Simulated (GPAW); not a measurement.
# Optical spectrum of GaP, level by level

How far do the settings move the optical read-outs of GaP?

Program: GPAW 26.7.0. Level of theory: DFT, PBE, plane-wave PAW (GPAW data sets), scalar-relativistic, RPA, optical limit. Results are calculated unless marked as measured.

### 1. Starting point

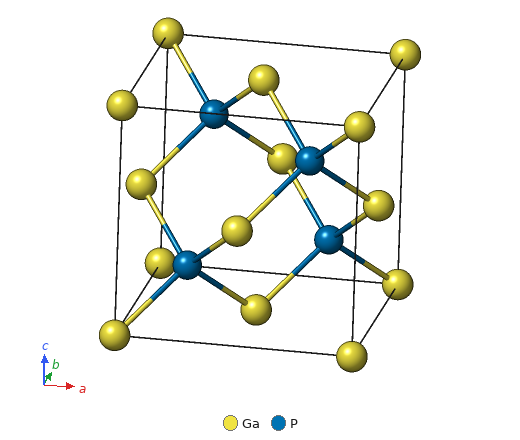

The cell as given, slightly off an axis (gallium yellow, phosphorus blue). This picture shows the conventional cell, with its axes. Bonds to atoms that aren't drawn are left out. Some periodic images of atoms are drawn too.

Structure file:

```cif
data_structure
_symmetry_space_group_name_H-M 'P 1'
_symmetry_Int_Tables_number 1
_cell_length_a 3.8541
_cell_length_b 3.8541
_cell_length_c 3.8541
_cell_angle_alpha 60.000
_cell_angle_beta 60.000
_cell_angle_gamma 60.000
_cell_volume 40.48
loop_
_atom_site_label
_atom_site_type_symbol
_atom_site_fract_x
_atom_site_fract_y
_atom_site_fract_z
_atom_site_occupancy
Ga1 Ga 0.00000 0.00000 0.00000 1
P2 P 0.75000 0.75000 0.75000 1
```

### 2. Bands for the response

At the fixed density, many empty bands are solved on the mesh of the response, since the spectrum sums over them.

This step: DFT, PBE, plane-wave PAW (GPAW data sets), scalar-relativistic, bands at fixed density (GPAW 26.7.0).

File nscf.py:

```python
from ase.dft.bandgap import bandgap
from gpaw import GPAW, FermiDirac

calc = GPAW('gs.gpw').fixed_density(kpts={'size': (13, 13, 13), 'gamma': True}, nbands=34, convergence={'bands': 28},
                                    occupations=FermiDirac(0.001), txt='nscf.txt')
print('gap (eV)', bandgap(calc, output=None)[0])
print('direct gap (eV)', bandgap(calc, direct=True, output=None)[0])
print('top band over the Fermi level (eV)', min(calc.get_eigenvalues(kpt=k)[27] for k in range(len(calc.get_ibz_k_points()))) - calc.get_fermi_level())
calc.write('full.gpw', mode='all')
```

The run is started by

```
$ OMP_NUM_THREADS=1 python nscf.py
```

Numbers of over 12 decimals in the logs are rounded to 6 here.

The log of the run:

```text
Diagonalizing LCAO Hamiltonian
Converting LCAO to pw mode
convergence criteria:
- Maximum integral of absolute [eigenst]ate change: 4e-08 eV^2 / valence electron
maximum number of iterations: 150

SCF iterations
|iter     |      energy | eigst |  dens |
|iter:   1||             | +3.62 |       |
|iter:   2||             | +1.86 |       |
|iter:   3||             | -0.20 |       |
[...]
|iter:   7||             | -6.36 |       |
|iter:   8||             | -7.21 |       |
|iter:   9||             | -7.92c|       |
SCF steps: 9
  __  _  _
 | _ |_)|_||  |
 |__||  | ||/\| - 26.7.0

Versions:
  Python: 3.12.14
  ASE:    3.29.0
  Numpy:  2.5.5
  Scipy:  1.18.1
  Libxc:  7.0.0

Input parameters:
  mode=PW(ecut=550.0),
  convergence={'bands': 28},
  gpts=array([21, 21, 21]),
  kpts=MonkhorstPack(size=(13, 13, 13), gamma=True),
  maxiter=150,
  nbands=34,
  occupations=Occupations(name='fermi-dirac', width=0.001, fixmagmom=False),
  parallel={},
  xc=XC(name='PBE')

--- standard output ---
gap (eV) 1.633598
direct gap (eV) 1.894894
top band over the Fermi level (eV) 28.831290
```

The job ended after 61 s (1 thread of Arm Neoverse V1, shared host; peak memory 0.21 GiB).

Numbers from this step:

* gap on the k-mesh: 1.634 eV
* direct gap on the mesh: 1.895 eV

### 3. Dielectric function, RPA

Local fields let the induced charge screen the field inside the cell, which as a rule lowers ε, most along directions where the density is uneven.

This step: DFT, PBE, plane-wave PAW (GPAW data sets), scalar-relativistic, RPA, optical limit (GPAW 26.7.0).

File df.py:

```python
from gpaw.response.df import DielectricFunction

df = DielectricFunction('full.gpw', frequencies={'type': 'nonlinear', 'domega0': 0.03, 'omega2': 8},
                        ecut=70,
                        eta=0.12,
                        nbands=28,
                        txt='df.txt')
for direction in ['x']:
    df.get_dielectric_function(xc='RPA', direction=direction, filename=f'df_{direction}.csv')
```

The run is started by

```
$ OMP_NUM_THREADS=1 python df.py
```

The log of the run:

```text
Using integrator: PointIntegrator
NonLinearFrequencyDescriptor(from 0.000 to 46.548 eV, 456 points)
Nonperiodic BCs:  [False False False]
Using integrator: PointIntegrator
NonLinearFrequencyDescriptor(from 0.000 to 46.548 eV, 456 points)
Nonperiodic BCs:  [False False False]

Calculating chi0 body with:
    Ground state adapter containing:
    Number of spins: 1
    Number of kpoints: 2197
    Number of irreducible kpoints: 84
    Number of completely occupied states: 4
    Number of partially occupied states: 4

    Linear response parametrization:
    q_c: [0.0, 0.0, 0.0]
[...]
Calculating chi0 optical extensions with:
    Ground state adapter containing:
    Number of spins: 1
    Number of kpoints: 2197
    Number of irreducible kpoints: 84
    Number of completely occupied states: 4
    Number of partially occupied states: 4

    Linear response parametrization:
    Number of frequency points: 456
    Planewave cutoff: 70.0
    Number of bands: 28
    Number of planewaves: 59
    Broadening (eta): 0.12
Integrating chi0 head and wings.

Symmetries of q_c:
    Direct symmetries (Uq -> q): 24
    Indirect symmetries (TUq -> q): 24
In total 48 allowed symmetries.

84 groups of equivalent kpoints. 96.176604% reduction.

Integral kind: spectral function wings
```

It took 7.9 s on 1 thread; peak memory 0.27 GiB.

This step gave:

```
electronic dielectric constant ε∞, mean over x, y and z (by symmetry where fewer were run) : 9.401
main peak of Im epsilon, first axis                                                        : 4.462 eV
```

The Im ε, E ∥ x has structure finer than the step of the table below, so its rows give means over 1 eV, whole bins alone (the curve runs from 0 to 14.0 eV). Peaks (eV: height): 2.9: 10.1, 4.5: 21.8, 5.1: 19.6, 6.7: 8.99.

Values under the direct gap are tails of Lorentzian lines. The Im ε, E ∥ x by photon energy; means over each step:

```
photon energy (eV)  Im ε, E ∥ x
                 1        0.156
                 2         1.17
                 3         7.56
                 4         14.6
                 5         15.4
                 6         7.67
                 7         5.43
                 8         2.86
                 9         2.31
                10         1.70
                11         1.17
                12        0.822
                13        0.615
```

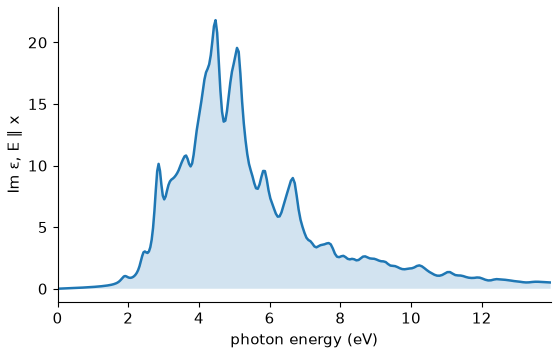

Im ε, E ∥ x against photon energy.

### 4. Scissors of 2 eV

The gap is opened by hand; the transitions move up and the static response falls.

Changes to df.py since step 3:

```diff
@@ -6,2 +6,3 @@
                         nbands=28,
+                        eshift=2,
                         txt='df.txt')
```

The run is started by

```
$ OMP_NUM_THREADS=1 python df.py
```

The log of the run:

```text
Using integrator: PointIntegrator
NonLinearFrequencyDescriptor(from 0.000 to 46.548 eV, 456 points)
Nonperiodic BCs:  [False False False]
Using integrator: PointIntegrator
NonLinearFrequencyDescriptor(from 0.000 to 46.548 eV, 456 points)
Nonperiodic BCs:  [False False False]

Calculating chi0 body with:
    Ground state adapter containing:
    Number of spins: 1
    Number of kpoints: 2197
    Number of irreducible kpoints: 84
    Number of completely occupied states: 4
    Number of partially occupied states: 4

    Linear response parametrization:
    q_c: [0.0, 0.0, 0.0]
[...]
Calculating chi0 optical extensions with:
    Ground state adapter containing:
    Number of spins: 1
    Number of kpoints: 2197
    Number of irreducible kpoints: 84
    Number of completely occupied states: 4
    Number of partially occupied states: 4

    Linear response parametrization:
    Number of frequency points: 456
    Planewave cutoff: 70.0
    Number of bands: 28
    Number of planewaves: 59
    Broadening (eta): 0.12
Integrating chi0 head and wings.

Symmetries of q_c:
    Direct symmetries (Uq -> q): 24
    Indirect symmetries (TUq -> q): 24
In total 48 allowed symmetries.

84 groups of equivalent kpoints. 96.176604% reduction.

Integral kind: spectral function wings
```

Wall time 7.9 s (1 thread); peak memory 0.27 GiB.

This step gave:

| Item | Value |
| --- | --- |
| electronic dielectric constant ε∞, mean over x, y and z (by symmetry where fewer were run) | 6.894 |
| main peak of Im epsilon, first axis | 6.460 eV |

The Im ε has structure finer than the step of the table below, so its rows give means over 1 eV, whole bins alone (the curve runs from 0 to 14.0 eV). Peaks (eV: height): base run 2.9: 10.1, 4.5: 21.8, 5.1: 19.6, 6.7: 8.99; scissors of 2 eV 6.4: 21.8, 7.1: 19.8, 8.6: 9.13.

The runs together. Im ε against photon energy; means over each step:

```
photon energy (eV)  base run  scissors of 2 eV
                 1     0.156            0.0363
                 2      1.17            0.0886
                 3      7.56             0.209
                 4      14.6              1.20
                 5      15.4              7.63
                 6      7.67              14.7
                 7      5.43              15.6
                 8      2.86              7.80
                 9      2.31              5.55
                10      1.70              2.94
                11      1.17              2.39
                12     0.822              1.76
                13     0.615              1.22
```

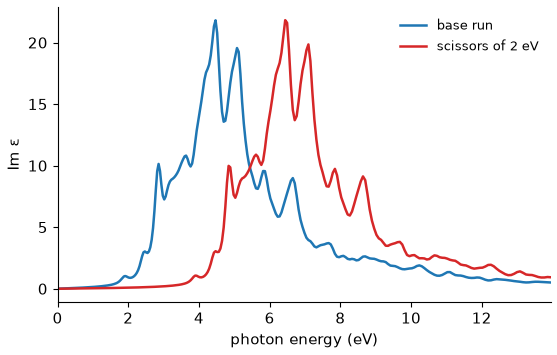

Im ε against photon energy.

ε∞ goes from 9.40 to 6.89 and the main peak goes from 4.46 to 6.46 eV, at about the same cost with the bands' step included (this step alone took 7.9 s, against 7.9 s).

### 5. Scissors of 3 eV

A scissors shift moves all empty bands up rigidly, as a cheap stand-in for the quasiparticle correction.

Changes to df.py since step 4:

```diff
@@ -6,3 +6,3 @@
                         nbands=28,
-                        eshift=2,
+                        eshift=3,
                         txt='df.txt')
```

The run is started by

```
$ OMP_NUM_THREADS=1 python df.py
```

The log of the run:

```text
Using integrator: PointIntegrator
NonLinearFrequencyDescriptor(from 0.000 to 46.548 eV, 456 points)
Nonperiodic BCs:  [False False False]
Using integrator: PointIntegrator
NonLinearFrequencyDescriptor(from 0.000 to 46.548 eV, 456 points)
Nonperiodic BCs:  [False False False]

Calculating chi0 body with:
    Ground state adapter containing:
    Number of spins: 1
    Number of kpoints: 2197
    Number of irreducible kpoints: 84
    Number of completely occupied states: 4
    Number of partially occupied states: 4

    Linear response parametrization:
    q_c: [0.0, 0.0, 0.0]
[...]
Calculating chi0 optical extensions with:
    Ground state adapter containing:
    Number of spins: 1
    Number of kpoints: 2197
    Number of irreducible kpoints: 84
    Number of completely occupied states: 4
    Number of partially occupied states: 4

    Linear response parametrization:
    Number of frequency points: 456
    Planewave cutoff: 70.0
    Number of bands: 28
    Number of planewaves: 59
    Broadening (eta): 0.12
Integrating chi0 head and wings.

Symmetries of q_c:
    Direct symmetries (Uq -> q): 24
    Indirect symmetries (TUq -> q): 24
In total 48 allowed symmetries.

84 groups of equivalent kpoints. 96.176604% reduction.

Integral kind: spectral function wings
```

It took 7.9 s on 1 thread; peak memory 0.27 GiB.

This step gave:

- electronic dielectric constant ε∞, mean over x, y and z (by symmetry where fewer were run): 6.153
- main peak of Im epsilon, first axis: 7.459 eV

The Im ε has structure finer than the step of the table below, so its rows give means over 1 eV, whole bins alone (the curve runs from 0 to 14.0 eV). Peaks (eV: height): base run 2.9: 10.1, 4.5: 21.8, 5.1: 19.6, 6.7: 8.99; scissors of 3 eV 5.9: 10.1, 7.4: 21.8, 8.1: 19.8, 9.6: 9.08.

The runs together. The Im ε by photon energy; means over each step:

```
photon energy (eV)  base run  scissors of 3 eV
                 1     0.156            0.0225
                 2      1.17            0.0514
                 3      7.56            0.0994
                 4      14.6             0.217
                 5      15.4              1.21
                 6      7.67              7.65
                 7      5.43              14.7
                 8      2.86              15.6
                 9      2.31              7.85
                10      1.70              5.60
                11      1.17              2.97
                12     0.822              2.41
                13     0.615              1.78
```

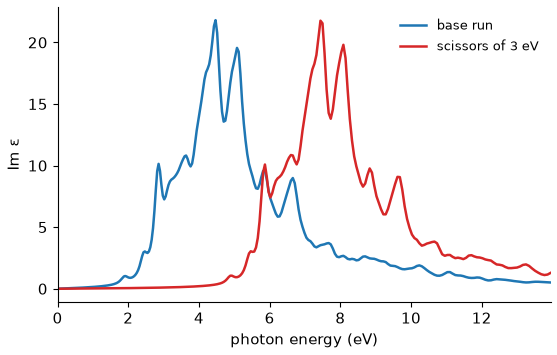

Im ε, plotted against photon energy.

ε∞ goes from 9.40 to 6.15 and the main peak goes from 4.46 to 7.46 eV, at about the same cost with the bands' step included (this step alone took 7.9 s, against 7.9 s).

### 6. ALDA kernel

The adiabatic LDA kernel adds short-range exchange and correlation to the response; in crystals it binds no excitons.

This step: DFT, PBE, plane-wave PAW (GPAW data sets), scalar-relativistic, linear-response TDDFT with the ALDA kernel, optical limit (GPAW 26.7.0).

File df.py:

```python
from gpaw.response.df import DielectricFunction

df = DielectricFunction('full.gpw', frequencies={'type': 'nonlinear', 'domega0': 0.03, 'omega2': 8},
                        ecut=70,
                        eta=0.12,
                        nbands=28,
                        txt='df.txt')
for direction in ['x']:
    df.get_dielectric_function(xc='ALDA', direction=direction, filename=f'df_{direction}.csv')
```

The run is started by

```
$ OMP_NUM_THREADS=1 python df.py
```

The log of the run:

```text
Using integrator: PointIntegrator
NonLinearFrequencyDescriptor(from 0.000 to 46.548 eV, 456 points)
Nonperiodic BCs:  [False False False]
Using integrator: PointIntegrator
NonLinearFrequencyDescriptor(from 0.000 to 46.548 eV, 456 points)
Nonperiodic BCs:  [False False False]

Calculating chi0 body with:
    Ground state adapter containing:
    Number of spins: 1
    Number of kpoints: 2197
    Number of irreducible kpoints: 84
    Number of completely occupied states: 4
    Number of partially occupied states: 4

    Linear response parametrization:
    q_c: [0.0, 0.0, 0.0]
[...]
Calculating chi0 optical extensions with:
    Ground state adapter containing:
    Number of spins: 1
    Number of kpoints: 2197
    Number of irreducible kpoints: 84
    Number of completely occupied states: 4
    Number of partially occupied states: 4

    Linear response parametrization:
    Number of frequency points: 456
    Planewave cutoff: 70.0
    Number of bands: 28
    Number of planewaves: 59
    Broadening (eta): 0.12
Integrating chi0 head and wings.

Symmetries of q_c:
    Direct symmetries (Uq -> q): 24
    Indirect symmetries (TUq -> q): 24
In total 48 allowed symmetries.

84 groups of equivalent kpoints. 96.176604% reduction.

Integral kind: spectral function wings
```

It took 9.2 s on 1 thread; peak memory 0.55 GiB.

This step gave:

* electronic dielectric constant ε∞, mean over x, y and z (by symmetry where fewer were run): 9.912
* main peak of Im epsilon, first axis: 4.449 eV

The Im ε has structure finer than the step of the table below, so its rows give means over 1 eV, whole bins alone (the curve runs from 0 to 14.0 eV). Peaks (eV: height): base run 2.9: 10.1, 4.5: 21.8, 5.1: 19.6, 6.7: 8.99; ALDA kernel 2.9: 11.1, 4.5: 23.4, 5.1: 19.9, 6.6: 8.79.

The runs together. Im ε against photon energy; means over each step:

```
photon energy (eV)  base run  ALDA kernel
                 1     0.156        0.170
                 2      1.17         1.27
                 3      7.56         8.40
                 4      14.6         16.3
                 5      15.4         15.8
                 6      7.67         7.73
                 7      5.43         5.21
                 8      2.86         2.78
                 9      2.31         2.27
                10      1.70         1.66
                11      1.17         1.13
                12     0.822        0.780
                13     0.615        0.581
```

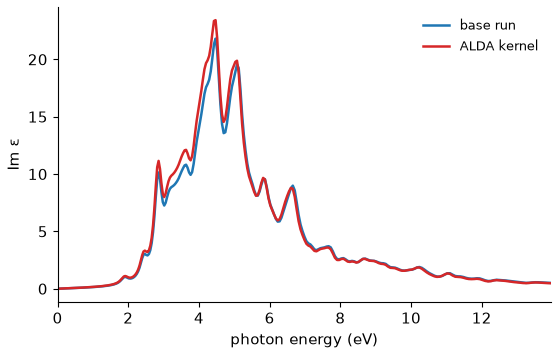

Im ε, plotted against photon energy.

ε∞ goes from 9.40 to 9.91 and the main peak goes from 4.46 to 4.45 eV, at about the same cost with the bands' step included (this step alone took 9.2 s, against 7.9 s).

### 7. ALDA kernel with scissors of 0.5 eV

ALDA on top of RPA lets exchange and correlation respond too.

Changes to df.py since step 6:

```diff
@@ -6,2 +6,3 @@
                         nbands=28,
+                        eshift=0.5,
                         txt='df.txt')
```

The run is started by

```
$ OMP_NUM_THREADS=1 python df.py
```

The log of the run:

```text
Using integrator: PointIntegrator
NonLinearFrequencyDescriptor(from 0.000 to 46.548 eV, 456 points)
Nonperiodic BCs:  [False False False]
Using integrator: PointIntegrator
NonLinearFrequencyDescriptor(from 0.000 to 46.548 eV, 456 points)
Nonperiodic BCs:  [False False False]

Calculating chi0 body with:
    Ground state adapter containing:
    Number of spins: 1
    Number of kpoints: 2197
    Number of irreducible kpoints: 84
    Number of completely occupied states: 4
    Number of partially occupied states: 4

    Linear response parametrization:
    q_c: [0.0, 0.0, 0.0]
[...]
Calculating chi0 optical extensions with:
    Ground state adapter containing:
    Number of spins: 1
    Number of kpoints: 2197
    Number of irreducible kpoints: 84
    Number of completely occupied states: 4
    Number of partially occupied states: 4

    Linear response parametrization:
    Number of frequency points: 456
    Planewave cutoff: 70.0
    Number of bands: 28
    Number of planewaves: 59
    Broadening (eta): 0.12
Integrating chi0 head and wings.

Symmetries of q_c:
    Direct symmetries (Uq -> q): 24
    Indirect symmetries (TUq -> q): 24
In total 48 allowed symmetries.

84 groups of equivalent kpoints. 96.176604% reduction.

Integral kind: spectral function wings
```

Run time: 9.3 s. Hardware: 1 thread; peak memory 0.55 GiB.

Read-outs, printed or worked out from the files:

| Quantity | Value |
| --- | --- |
| electronic dielectric constant ε∞, mean over x, y and z (by symmetry where fewer were run) | 9.005 |
| main peak of Im epsilon, first axis | 4.948 eV |

[end of part 1 of 2]

[Machine, clock and banner lines and Python warnings are left out of the logs.]

[Logs are printed without paths, hosts, clocks, repeated set-up lines and the standing remarks that a program may print on its own settings, such as how far it seeks lower states.]

[Hosts, paths, dates, database ids (printed as entryN), source tags and the programs' standing remarks are cut or masked in the printed files.]
